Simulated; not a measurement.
# ScS (Fm-3m): vibrational entropy S against temperature, fitted and tested on a withheld row

The database entry behind the starting cell differs from later determinations by our own check (about 0.5 % short, Sc-poor sample), so it need not match the best structure at ambient conditions.

System: ScS (Fm-3m), 1 Sc and 1 S in the cell. Cell as run: a = 3.639, b = 3.639, c = 3.639 Å, angles 60.0, 60.0, 60.0°, 2 atoms. From the study “ScS (Fm-3m): from the cell to its phonons”.

Method: DFT PBEsol, scalar-relativistic, plane waves, PAW. Settings shared by all rows: cutoff 420 eV, 12×12×12 k-mesh, 4×4×4 q-mesh, Methfessel-Paxton occupations, smearing width 0.15 eV. The phonon runs are without spin polarisation, although the cell has an odd electron count. These are harmonic frequencies at zero temperature: anharmonic shifts, linewidths and thermal expansion are left out.

Harmonic thermodynamic functions per atom, from the density of states. Interpolated from a 4×4×4 q mesh.

Results; the value marked ? is withheld:

| temperature (K) | vibrational entropy S (J/mol-atom/K) |
| --- | --- |
| 0 | 0.00 |
| 50 | 1.35 |
| 100 | 6.54 |
| 200 | 17.57 |
| 300 | 26.13 |
| 400 | ? |
| 500 | 38.00 |
| 600 | 42.40 |
| 700 | 46.14 |
| 800 | 49.42 |
| 900 | 52.31 |
| 1000 | 54.91 |

**Question.** What vibrational entropy S should the row at temperature = 400 K hold? Fit a suitable law to the other rows.

**Law.** At high temperature the harmonic entropy is S = 3R [ln(T/θ₀) + 1] + b/T², with kθ₀ the geometric mean of ħω, so S − 3R ln T is a straight line in 1/T² (3R = 24.943 J/(mol K), T in K). Only rows from 300 K up are used. In symbols, S − 3R ln T = c0 + c1 (10⁴/T²), with vibrational entropy S in J/mol-atom/K.

**Fit.** Least squares on 7 rows: the means are 0.0338953 for 10⁴/T² and -117.094 for S − 3R ln T; the sums about the means are Sxx = 0.00758787 and Sxy = 0.093809. So c1 = Sxy/Sxx = 12.363 and c0 = -117.094 − c1 × 0.0338953 = -117.513.

| temperature (K) | 10⁴/T² | S − 3R ln T | computed | fit | computed − fit |
| --- | --- | --- | --- | --- | --- |
| 300 | 0.11111 | -116.1417 | 26.13 | 26.132 | -0.002 |
| 500 | 0.04 | -117.0135 | 38.00 | 37.995 | 0.005 |
| 600 | 0.027778 | -117.1612 | 42.40 | 42.392 | 0.008 |
| 700 | 0.020408 | -117.2662 | 46.14 | 46.146 | -0.006 |
| 800 | 0.015625 | -117.3169 | 49.42 | 49.417 | 0.003 |
| 900 | 0.012346 | -117.3649 | 52.31 | 52.314 | -0.004 |
| 1000 | 0.01 | -117.3929 | 54.91 | 54.914 | -0.004 |

The intercept is 3R (1 − ln θ₀), so θ₀ = exp(1 − c0/3R) = 302 K, or 210 cm⁻¹.

**Prediction.** At temperature = 400 K, 10⁴/T² = 0.0625, the fit gives S − 3R ln T = -116.7403, so the law predicts 32.707 J/mol-atom/K. The computed value is 32.72 J/mol-atom/K, 0.013 above the prediction (under 0.1 % of it). The row lies between fitted rows, so this is an interpolation.

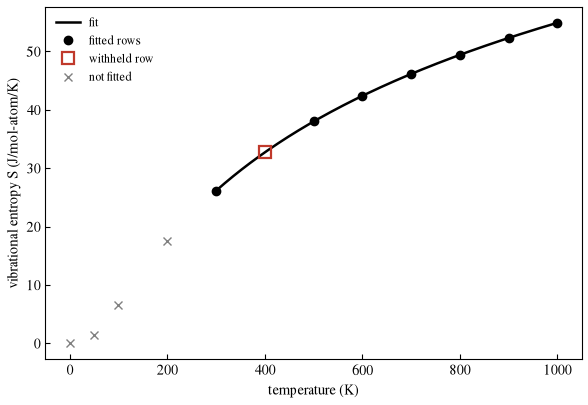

The rows, the fitted law and the withheld row.

Cost of the run (DFPT phonons, PBEsol, ScS, 2 atoms, k-mesh 12×12×12, cutoff 420 eV, q-mesh 4×4×4): 2 min of wall time on 4 threads of Intel Xeon Platinum 8375C at 2.90GHz (Ice Lake), shared host.

[Hosts, paths, dates, database ids (printed as entryN), source tags and the programs' standing remarks are cut or masked in the printed files.]
